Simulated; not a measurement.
# CO (singlet): one geometry, many settings

What do other methods and options give for CO (singlet) at this geometry, and how long do they take?

Program: an electronic-structure code, Gaussian basis. Level of theory: the settings change from run to run. These are calculated values, not measurements.

6 further runs of the same task are left out: 1 for a mislabelled method, 2 that didn't finish, 3 set aside as unsound or not needed.

## (1) The system

The geometry is a PBE0/def2-TZVP stationary point (not a proven minimum).

2 atoms, charge 0, spin multiplicity 1.

Atoms are counted from 1 here; the program's logs count them from 0.

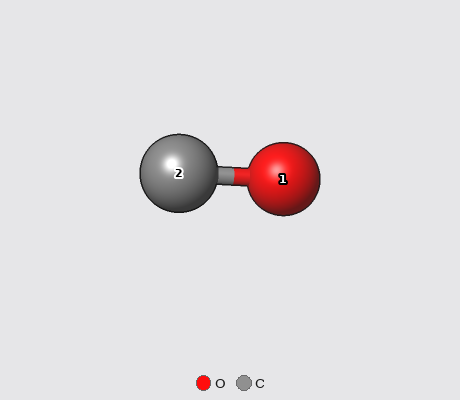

The structure; oxygen red, carbon grey; atoms are numbered from 1 in the order of the file.

Coordinates:

```xyz
2
charge 0, multiplicity 1
O     0.0000    0.0000    0.0000
C     0.0000    0.0000    1.1234
```

## (2) BCCD(T) on RHF/6-31G

in.yaml

```yaml
crystal:
  periodic: [false, false, false]
  atoms:
    - {symbol: O, position_ang: [0.000000, 0.000000, 0.000000]}
    - {symbol: C, position_ang: [0.000000, 0.000000, 1.123387]}
basis:
  gaussian: {orbitals: 6-31G}
magnetization: {spin_polarized: false}
hamiltonian: {pseudopotentials: {relativity: scalar}}
correlation: {method: bccd_t, electrons: valence, diis_vectors: 2}
```

The run is started by

```sh
$ dft run in.yaml --threads 1 --pin off --events-out ev --progress --plain --max-ram 2176MiB
```

Log:

```text
Functional definition: HF
  name "HF"
  cite "Fock, Z. Phys. 61, 126 (1930) doi:10.1007/BF01340294"
  parent pbe
  exchange = exact_x
  correlation = 0
205 factors; integrals over basis functions are off by at most 1.3e-4 eV
mean field evaluation 1: about -3066.3490 eV, gradient 2.4e1 eV
mean field evaluation 2: about -3066.3620 eV, gradient 2.4e1 eV
mean field evaluation 4: about -3067.5438 eV, gradient 1.3e0 eV
mean field evaluation 8: about -3067.5497 eV, gradient 1.0e-3 eV
mean field evaluation 16: about -3067.5324 eV, gradient 1.3e-1 eV
mean field -3067.54969683 eV, -112.7303720988 hartree, gradient 2.7e-6 eV, S^2 0.000000; 0 other end points of the search recorded, 0 dependent functions left out
2 core orbitals not correlated: weight in the atoms' cores, before any rotation towards them, 1.000 or more for the frozen orbitals, at most 0.000 for the correlated occupied ones
reference -3067.54969683 eV, -112.7303720988 hartree; 5, 5 occupied and 11, 11 virtual orbitals, 205 factors
second order -5.69004452 eV of doubles, -0.00000000 eV of singles
cycle   1  -5.19446039 eV  change    5.0e-1 eV  update   1.0e-1
cycle   2  -5.49113390 eV  change   -3.0e-1 eV  update   4.7e-2
cycle   3  -5.56900568 eV  change   -7.8e-2 eV  update   1.6e-2
cycle   4  -5.56235847 eV  change    6.6e-3 eV  update   4.7e-3
cycle   5  -5.57353262 eV  change   -1.1e-2 eV  update   1.4e-3
cycle   6  -5.57246617 eV  change    1.1e-3 eV  update   7.5e-4
cycle   7  -5.57209652 eV  change    3.7e-4 eV  update   2.7e-4
cycle   8  -5.57247535 eV  change   -3.8e-4 eV  update   8.4e-5
cycle   9  -5.57227246 eV  change    2.0e-4 eV  update   2.6e-5
cycle  10  -5.57231282 eV  change   -4.0e-5 eV  update   1.0e-5
cycle  11  -5.57231009 eV  change    2.7e-6 eV  update   3.8e-6
perturbative correction -0.26637708 eV, -0.0097891771 hartree
Total energy: -3073.38838400 eV, -112.9449398945 hartree
Relativity: scalar
```

It took 0.18 s on 1 thread of Intel Xeon Platinum 8488C, shared host.

From the report: correlation -5.8387 eV; largest double amplitude 0.08.

## (3) CCSDT on RHF/6-31G

in.yaml: that of step 2 with these lines changed.

```diff
@@ -8,3 +8,2 @@
 magnetization: {spin_polarized: false}
-hamiltonian: {pseudopotentials: {relativity: scalar}}
-correlation: {method: bccd_t, electrons: valence, diis_vectors: 2}
+correlation: {method: ccsdt, electrons: valence, diis_vectors: 1}
```

Same command.

Log:

```text
Functional definition: HF
  name "HF"
  cite "Fock, Z. Phys. 61, 126 (1930) doi:10.1007/BF01340294"
  parent pbe
  exchange = exact_x
  correlation = 0
340 factors; integrals over basis functions are off by at most 4.6e-8 eV
mean field evaluation 1: about -3064.6279 eV, gradient 2.4e1 eV
mean field evaluation 2: about -3064.6409 eV, gradient 2.4e1 eV
mean field evaluation 4: about -3065.8218 eV, gradient 1.3e0 eV
mean field evaluation 8: about -3065.8277 eV, gradient 1.0e-3 eV
mean field evaluation 16: about -3065.8104 eV, gradient 1.3e-1 eV
mean field -3065.82773864 eV, -112.6670913022 hartree, gradient 2.7e-6 eV, S^2 0.000000; 0 other end points of the search recorded, 0 dependent functions left out
2 core orbitals not correlated: weight in the atoms' cores, before any rotation towards them, 1.000 or more for the frozen orbitals, at most 0.000 for the correlated occupied ones
reference -3065.82773864 eV, -112.6670913022 hartree; 5, 5 occupied and 11, 11 virtual orbitals, 340 factors
second order -5.68798321 eV of doubles, -0.00000000 eV of singles
cycle   1  -5.24811761 eV  change    4.4e-1 eV  update   1.1e-1
cycle   2  -5.64772664 eV  change   -4.0e-1 eV  update   6.6e-2
cycle   3  -5.75805343 eV  change   -1.1e-1 eV  update   1.8e-2
cycle   4  -5.83750069 eV  change   -7.9e-2 eV  update   8.4e-3
cycle   5  -5.83823326 eV  change   -7.3e-4 eV  update   2.7e-3
cycle   6  -5.84217976 eV  change   -3.9e-3 eV  update   1.3e-3
cycle   7  -5.84235485 eV  change   -1.8e-4 eV  update   6.3e-4
cycle   8  -5.84396336 eV  change   -1.6e-3 eV  update   3.2e-4
cycle   9  -5.84371706 eV  change    2.5e-4 eV  update   1.6e-4
cycle  10  -5.84408114 eV  change   -3.6e-4 eV  update   8.2e-5
cycle  11  -5.84410440 eV  change   -2.3e-5 eV  update   4.1e-5
cycle  12  -5.84420244 eV  change   -9.8e-5 eV  update   2.1e-5
cycle  13  -5.84418748 eV  change    1.5e-5 eV  update   9.9e-6
cycle  14  -5.84420793 eV  change   -2.0e-5 eV  update   5.0e-6
cycle  15  -5.84420857 eV  change   -6.4e-7 eV  update   2.4e-6
cycle  16  -5.84421405 eV  change   -5.5e-6 eV  update   1.3e-6
cycle  17  -5.84421262 eV  change    1.4e-6 eV  update   5.9e-7
cycle  18  -5.84421388 eV  change   -1.3e-6 eV  update   3.0e-7
cycle  19  -5.84421396 eV  change   -7.5e-8 eV  update   1.4e-7
Total energy: -3071.67195259 eV, -112.8818622037 hartree
```

Run time: 0.33 s. Hardware: 1 thread of Intel Xeon Platinum 8488C, shared host.

From the report: correlation -5.8442 eV; T1 0.018; largest double amplitude 0.09.

## (4) HF/6-31G

in.yaml

```yaml
crystal:
  periodic: [false, false, false]
  atoms:
    - {symbol: O, position_ang: [0.000000, 0.000000, 0.000000]}
    - {symbol: C, position_ang: [0.000000, 0.000000, 1.123387]}
basis:
  gaussian: {orbitals: 6-31G, fitting: {mean_field: def2-universal-jkfit}}
magnetization: {spin_polarized: true, initial_magnetization: 0}
hamiltonian: {xc: hf}
scf: {lower_state_search: off}
output: {forces: true, orbitals: {seedname: orbitals}}
```

Launched as before.

Log:

```text
Functional definition: HF
  name "HF"
  cite "Fock, Z. Phys. 61, 126 (1930) doi:10.1007/BF01340294"
  parent pbe
  exchange = exact_x
  correlation = 0
these checks for a lower state are left out or cut short: stability, starts, cluster_reference, orbital_swaps, neighbouring_geometries, increment
152 factors; integrals over basis functions are off by at most 3.8e-3 eV
mean field evaluation 1: about -3064.6383 eV, gradient 1.7e1 eV
mean field evaluation 2: about -3064.9511 eV, gradient 1.6e1 eV
mean field evaluation 4: about -3065.8263 eV, gradient 9.0e-2 eV
mean field -3065.82638346 eV, -112.6670415004 hartree, gradient 1.8e-6 eV, S^2 0.000000; 0 other end points of the search recorded, 0 dependent functions left out
the calculation of the forces begins
reference -3065.82638346 eV, -112.6670415004 hartree; 7, 7 occupied and 11, 11 virtual orbitals, 152 factors
Total energy: -3065.82638346 eV, -112.6670415004 hartree
Atom 0 at     0.000000     0.000000     0.000000 Å, force    -0.000000    -0.000000    -0.985769 eV/Å
Atom 1 at     0.000000     0.000000     1.123387 Å, force     0.000000     0.000000     0.985769 eV/Å
Dipole moment:    -0.000000    -0.000000     0.111924 e Å
Checks for a lower state left out: stability, starts, cluster_reference, orbital_swaps, neighbouring_geometries, increment
```

Wall time 0.09 s (1 thread of Intel Xeon Platinum 8488C, shared host).

From the report: ⟨S²⟩ of the determinant 0.000 (pure singlet: 0.00).

## (5) CCSDT(Q)/def2-SVPD

in.yaml

```yaml
crystal:
  periodic: [false, false, false]
  atoms:
    - {symbol: O, position_ang: [0.000000, 0.000000, 0.000000]}
    - {symbol: C, position_ang: [0.000000, 0.000000, 1.123387]}
basis:
  gaussian: {orbitals: def2-SVPD}
magnetization: {spin_polarized: false}
hamiltonian: {xc: {name: B3LYP}}
correlation: {method: ccsdt_q, electrons: outside_noble_gas}
```

Launched as before.

Log:

```text
Functional definition: B3LYP
  name "B3LYP"
  cite "Stephens, Devlin, Chabalowski & Frisch, J. Phys. Chem. 98, 11623 (1994) doi:10.1021/j100096a001"
  cite "Becke, Phys. Rev. A 38, 3098 (1988) doi:10.1103/PhysRevA.38.3098"
  cite "Lee, Yang & Parr, Phys. Rev. B 37, 785 (1988) doi:10.1103/PhysRevB.37.785"
  cite "Vosko, Wilk & Nusair, Can. J. Phys. 58, 1200 (1980) doi:10.1139/p80-159"
  parameter a0 = 0.2
  parameter ax = 0.72
  parameter ac = 0.81
  exchange = (1 - a0 - ax)*slater_x + ax*b88_x + a0*exact_x
  correlation = (1 - ac)*vwn_rpa_c + ac*lyp_c
680 factors; integrals over basis functions are off by at most 1.5e-7 eV
mean field evaluation 1: about -3079.2551 eV, gradient 3.4e1 eV
mean field evaluation 2: about -3079.2587 eV, gradient 3.4e1 eV
mean field evaluation 4: about -3081.0399 eV, gradient 8.5e0 eV
mean field evaluation 8: about -3081.2059 eV, gradient 1.6e-2 eV
mean field -3081.20588886 eV, -113.2322278992 hartree, gradient 3.7e-6 eV, S^2 0.000000; 0 other end points of the search recorded, 0 dependent functions left out
2 core orbitals not correlated: weight in the atoms' cores, before any rotation towards them, 1.000 or more for the frozen orbitals, at most 0.000 for the correlated occupied ones
reference -3065.11677674 eV, -112.6409639345 hartree; 5, 5 occupied and 36, 36 virtual orbitals, 680 factors
second order -8.46498484 eV of doubles, -0.23606263 eV of singles
cycle   1  -8.05226242 eV  change    6.4e-1 eV  update   1.2e-1
cycle   2  -8.57394323 eV  change   -5.2e-1 eV  update   7.5e-2
cycle   3  -8.85814751 eV  change   -2.8e-1 eV  update   1.7e-2
cycle   4  -8.84743318 eV  change    1.1e-2 eV  update   6.2e-3
cycle   5  -8.83901459 eV  change    8.4e-3 eV  update   1.9e-3
cycle   6  -8.84072053 eV  change   -1.7e-3 eV  update   5.3e-4
cycle   7  -8.84181965 eV  change   -1.1e-3 eV  update   2.3e-4
cycle   8  -8.84174782 eV  change    7.2e-5 eV  update   7.6e-5
cycle   9  -8.84166077 eV  change    8.7e-5 eV  update   3.0e-5
cycle  10  -8.84170659 eV  change   -4.6e-5 eV  update   9.7e-6
cycle  11  -8.84169841 eV  change    8.2e-6 eV  update   3.8e-6
cycle  12  -8.84169690 eV  change    1.5e-6 eV  update   1.7e-6
cycle  13  -8.84169861 eV  change   -1.7e-6 eV  update   4.5e-7
cycle  14  -8.84169880 eV  change   -1.9e-7 eV  update   1.7e-7
perturbative correction -0.03601609 eV, -0.0013235669 hartree
Total energy: -3073.99449163 eV, -112.9672139391 hartree
```

Run time: 5.5 s. Hardware: 1 thread of Intel Xeon Platinum 8488C, shared host; peak memory 0.26 GiB.

From the report: correlation -8.8777 eV; T1 0.007; largest double amplitude 0.06. The orbitals are Kohn-Sham ones, so correlation energy and T1 don't compare with those on Hartree-Fock orbitals.

## (6) CCSD on RHF/cc-pVTZ

in.yaml

```yaml
crystal:
  periodic: [false, false, false]
  atoms:
    - {symbol: O, position_ang: [0.000000, 0.000000, 0.000000]}
    - {symbol: C, position_ang: [0.000000, 0.000000, 1.123387]}
basis:
  gaussian: {orbitals: cc-pVTZ, point_charges: [{charge: 0.50, position_ang: [3.732, 0.637, 0.664]}]}
magnetization: {spin_polarized: false}
hamiltonian: {pseudopotentials: {relativity: scalar}}
correlation: {method: ccsd, electrons: all}
output: {forces: true}
```

The command is unchanged.

Log:

```text
Functional definition: HF
  name "HF"
  cite "Fock, Z. Phys. 61, 126 (1930) doi:10.1007/BF01340294"
  parent pbe
  exchange = exact_x
  correlation = 0
368 factors; integrals over basis functions are off by at most 9.4e-4 eV
mean field evaluation 1: about -3069.4762 eV, gradient 2.6e1 eV
mean field evaluation 2: about -3069.4779 eV, gradient 2.6e1 eV
mean field evaluation 4: about -3070.6249 eV, gradient 1.7e0 eV
mean field evaluation 8: about -3070.6341 eV, gradient 5.8e-5 eV
mean field evaluation 16: about -3070.6340 eV, gradient 1.6e-1 eV
mean field -3070.63407897 eV, -112.8437210516 hartree, gradient 2.3e-6 eV, S^2 0.000000; 0 other end points of the search recorded, 0 dependent functions left out
reference -3070.63407897 eV, -112.8437210516 hartree; 7, 7 occupied and 53, 53 virtual orbitals, 368 factors
second order -10.32508134 eV of doubles, -0.00000000 eV of singles
cycle   1  -10.00590023 eV  change    3.2e-1 eV  update   9.2e-2
cycle   2  -10.33892031 eV  change   -3.3e-1 eV  update   3.0e-2
cycle   3  -10.42259275 eV  change   -8.4e-2 eV  update   1.4e-2
cycle   4  -10.40918172 eV  change    1.3e-2 eV  update   2.6e-3
cycle   5  -10.40982821 eV  change   -6.5e-4 eV  update   9.1e-4
cycle   6  -10.41008805 eV  change   -2.6e-4 eV  update   2.0e-4
cycle   7  -10.41000941 eV  change    7.9e-5 eV  update   4.8e-5
cycle   8  -10.41001780 eV  change   -8.4e-6 eV  update   1.5e-5
cycle   9  -10.41000941 eV  change    8.4e-6 eV  update   3.7e-6
the calculation of the forces begins
Total energy: -3081.04408838 eV, -113.2262818413 hartree
Relativity: scalar
Atom 0 at     0.000000     0.000000     0.000000 Å, force    -0.006324    -0.001079    -0.263800 eV/Å
Atom 1 at     0.000000     0.000000     1.123387 Å, force     0.000593     0.000101     0.262601 eV/Å
Dipole moment:    -0.048693    -0.008311    -0.025525 e Å
```

Run time: 1.4 s. Hardware: 1 thread of Intel Xeon Platinum 8488C, shared host.

From the report: correlation -10.4100 eV; T1 0.015; largest double amplitude 0.07.

## (7) HF/def2-SVP

in.yaml

```yaml
crystal:
  periodic: [false, false, false]
  atoms:
    - {symbol: O, position_ang: [0.000000, 0.000000, 0.000000]}
    - {symbol: C, position_ang: [0.000000, 0.000000, 1.123387]}
basis:
  gaussian: {orbitals: def2-SVP}
magnetization: {spin_polarized: true, initial_magnetization: 0}
hamiltonian: {xc: hf}
output: {forces: true, orbitals: {seedname: orbitals}}
```

Launched as before.

Log:

```text
Functional definition: HF
  name "HF"
  cite "Fock, Z. Phys. 61, 126 (1930) doi:10.1007/BF01340294"
  parent pbe
  exchange = exact_x
  correlation = 0
274 factors; integrals over basis functions are off by at most 9.6e-4 eV
mean field evaluation 1: about -3064.1851 eV, gradient 1.7e1 eV
mean field evaluation 2: about -3064.1897 eV, gradient 1.7e1 eV
mean field evaluation 4: about -3065.2571 eV, gradient 1.1e0 eV
mean field evaluation 8: about -3065.2649 eV, gradient 1.2e-4 eV
mean field -3065.26493907 eV, -112.6464087996 hartree, gradient 1.5e-5 eV, S^2 0.000000; 0 other end points of the search recorded, 0 dependent functions left out
the calculation of the forces begins
reference -3065.26493907 eV, -112.6464087996 hartree; 7, 7 occupied and 21, 21 virtual orbitals, 274 factors
Total energy: -3065.26493907 eV, -112.6464087996 hartree
Atom 0 at     0.000000     0.000000     0.000000 Å, force     0.000000     0.000000     2.420147 eV/Å
Atom 1 at     0.000000     0.000000     1.123387 Å, force    -0.000000    -0.000000    -2.420147 eV/Å
Dipole moment:     0.000000     0.000000     0.042253 e Å
```

It took 0.15 s on 1 thread of Intel Xeon Platinum 8488C, shared host.

From the report: ⟨S²⟩ of the determinant 0.000 (pure singlet: 0.00).

## (8) CCSD(T) on RHF/6-31G

in.yaml

```yaml
crystal:
  periodic: [false, false, false]
  atoms:
    - {symbol: O, position_ang: [0.000000, 0.000000, 0.000000]}
    - {symbol: C, position_ang: [0.000000, 0.000000, 1.123387]}
basis:
  gaussian: {orbitals: 6-31G}
magnetization: {spin_polarized: false}
correlation: {method: ccsd_t, electrons: outside_noble_gas, diis_vectors: 12}
scf: {lower_state_search: off}
output: {forces: true}
```

Launched as before.

Log:

```text
Functional definition: HF
  name "HF"
  cite "Fock, Z. Phys. 61, 126 (1930) doi:10.1007/BF01340294"
  parent pbe
  exchange = exact_x
  correlation = 0
these checks for a lower state are left out or cut short: starts, cluster_reference, orbital_swaps, neighbouring_geometries, increment
205 factors; integrals over basis functions are off by at most 1.3e-4 eV
mean field evaluation 1: about -3064.6279 eV, gradient 2.4e1 eV
mean field evaluation 2: about -3064.6409 eV, gradient 2.4e1 eV
mean field evaluation 4: about -3065.8217 eV, gradient 1.3e0 eV
mean field evaluation 8: about -3065.8277 eV, gradient 1.0e-3 eV
mean field -3065.82765216 eV, -112.6670881242 hartree, gradient 2.7e-6 eV, S^2 0.000000; 0 other end points of the search recorded, 0 dependent functions left out
2 core orbitals not correlated: weight in the atoms' cores, before any rotation towards them, 1.000 or more for the frozen orbitals, at most 0.000 for the correlated occupied ones
reference -3065.82765216 eV, -112.6670881242 hartree; 5, 5 occupied and 11, 11 virtual orbitals, 205 factors
second order -5.68790980 eV of doubles, -0.00000000 eV of singles
cycle   1  -5.24807267 eV  change    4.4e-1 eV  update   1.0e-1
cycle   2  -5.54148241 eV  change   -2.9e-1 eV  update   3.2e-2
cycle   3  -5.61042042 eV  change   -6.9e-2 eV  update   1.3e-2
cycle   4  -5.60780078 eV  change    2.6e-3 eV  update   2.2e-3
cycle   5  -5.61031294 eV  change   -2.5e-3 eV  update   7.6e-4
cycle   6  -5.61016642 eV  change    1.5e-4 eV  update   1.2e-4
cycle   7  -5.61017144 eV  change   -5.0e-6 eV  update   2.0e-5
cycle   8  -5.61017316 eV  change   -1.7e-6 eV  update   4.3e-6
perturbative correction -0.22183179 eV, -0.0081521679 hartree
the calculation of the forces begins
Total energy: -3071.65965711 eV, -112.8814103530 hartree
Atom 0 at     0.000000     0.000000     0.000000 Å, force    -0.000000    -0.000000    -5.507151 eV/Å
Atom 1 at     0.000000     0.000000     1.123387 Å, force    -0.000000    -0.000000     5.507151 eV/Å
Dipole moment:     0.000000     0.000000     0.006227 e Å
Checks for a lower state left out: starts, cluster_reference, orbital_swaps, neighbouring_geometries, increment
```

Wall time 0.21 s (1 thread of Intel Xeon Platinum 8488C, shared host).

From the report: correlation -5.8320 eV; T1 0.021; largest double amplitude 0.08.

## (9) HF/def2-mTZVP

in.yaml

```yaml
crystal:
  periodic: [false, false, false]
  atoms:
    - {symbol: O, position_ang: [0.000000, 0.000000, 0.000000]}
    - {symbol: C, position_ang: [0.000000, 0.000000, 1.123387]}
basis:
  gaussian: {orbitals: def2-mTZVP}
magnetization: {spin_polarized: false}
hamiltonian: {xc: hf}
scf: {lower_state_search: light}
output: {forces: true, orbitals: {seedname: orbitals}}
```

The command is unchanged.

Log:

```text
Functional definition: HF
  name "HF"
  cite "Fock, Z. Phys. 61, 126 (1930) doi:10.1007/BF01340294"
  parent pbe
  exchange = exact_x
  correlation = 0
387 factors; integrals over basis functions are off by at most 4.3e-4 eV
mean field evaluation 1: about -3067.6415 eV, gradient 2.6e1 eV
mean field evaluation 2: about -3067.6462 eV, gradient 2.6e1 eV
mean field evaluation 4: about -3068.8529 eV, gradient 1.8e0 eV
mean field evaluation 8: about -3068.8626 eV, gradient 7.1e-5 eV
mean field -3068.86264456 eV, -112.7786220376 hartree, gradient 1.2e-5 eV, S^2 0.000000; 0 other end points of the search recorded, 0 dependent functions left out
the calculation of the forces begins
reference -3068.86264456 eV, -112.7786220376 hartree; 7, 7 occupied and 36, 36 virtual orbitals, 387 factors
Total energy: -3068.86264456 eV, -112.7786220376 hartree
Atom 0 at     0.000000     0.000000     0.000000 Å, force     0.000000    -0.000000     2.207999 eV/Å
Atom 1 at     0.000000     0.000000     1.123387 Å, force    -0.000000     0.000000    -2.207999 eV/Å
Dipole moment:    -0.000000    -0.000000     0.047587 e Å
```

Run time: 0.27 s. Hardware: 1 thread of Intel Xeon Platinum 8488C, shared host.

## (10) MP2 on RHF/pcseg-2

in.yaml

```yaml
crystal:
  periodic: [false, false, false]
  atoms:
    - {symbol: O, position_ang: [0.000000, 0.000000, 0.000000]}
    - {symbol: C, position_ang: [0.000000, 0.000000, 1.123387]}
basis:
  gaussian: {orbitals: pcseg-2}
magnetization: {spin_polarized: false}
hamiltonian: {pseudopotentials: {relativity: scalar}}
correlation: {method: mp2, electrons: all}
output: {forces: true}
```

Same command.

Log:

```text
Functional definition: HF
  name "HF"
  cite "Fock, Z. Phys. 61, 126 (1930) doi:10.1007/BF01340294"
  parent pbe
  exchange = exact_x
  correlation = 0
367 factors; integrals over basis functions are off by at most 1.2e-3 eV
mean field evaluation 1: about -3069.4108 eV, gradient 2.6e1 eV
mean field evaluation 2: about -3069.4148 eV, gradient 2.6e1 eV
mean field evaluation 4: about -3070.6338 eV, gradient 1.8e0 eV
mean field evaluation 8: about -3070.6441 eV, gradient 6.8e-5 eV
mean field -3070.64407419 eV, -112.8440883691 hartree, gradient 2.1e-6 eV, S^2 0.000000; 0 other end points of the search recorded, 0 dependent functions left out
reference -3070.64407419 eV, -112.8440883691 hartree; 7, 7 occupied and 53, 53 virtual orbitals, 367 factors
second order -9.74305005 eV of doubles, -0.00000000 eV of singles
the calculation of the forces begins
Total energy: -3080.38712423 eV, -113.2021388542 hartree
Relativity: scalar
Atom 0 at     0.000000     0.000000     0.000000 Å, force    -0.000000     0.000000    -1.204042 eV/Å
Atom 1 at     0.000000     0.000000     1.123387 Å, force     0.000000    -0.000000     1.204042 eV/Å
Dipole moment:     0.000000     0.000000    -0.060765 e Å
```

Wall time 0.39 s (1 thread of Intel Xeon Platinum 8488C, shared host).

## (11) All runs side by side

Where basis and cores are those of an earlier FCI/6-31G run (-3071.6927 eV), and the state is the same kind, the miss against it is given.

```csv
level,correlated,functions,energy (eV),from FCI (meV),time
BCCD(T) on RHF/6-31G (relativity set),valence,18,-3073.3884,,0.18 s
CCSDT on RHF/6-31G,valence,18,-3071.6720,20.7,0.33 s
HF/6-31G,,18,-3065.8264,5866.3,0.09 s
CCSDT(Q)/def2-SVPD (on B3LYP orbitals),outside noble gas,43,-3073.9945,,5.5 s
"CCSD on RHF/cc-pVTZ (beside a point charge, relativity set)",all,60,-3081.0441,,1.4 s
HF/def2-SVP,,28,-3065.2649,,0.15 s
CCSD(T) on RHF/6-31G,outside noble gas,18,-3071.6597,33.0,0.21 s
HF/def2-mTZVP,,43,-3068.8626,,0.27 s
MP2 on RHF/pcseg-2 (relativity set),all,60,-3080.3871,,0.39 s
```

## (12) Outcome

```
quantity                                          value
    runs                                              9
quickest                               HF/6-31G, 0.09 s
 slowest  CCSDT(Q)/def2-SVPD (on B3LYP orbitals), 5.5 s
```

In words: Total energies in different bases, with other cores or another treatment of relativity can't be set against each other. CCSDT(Q)/def2-SVPD (on B3LYP orbitals) took 61 times as long as HF/6-31G; the jobs differ in more than the method. Among the correlated runs with a miss given, it spans +21 to +33 meV. Hartree-Fock, CASSCF and CASCI lack dynamic correlation by design.
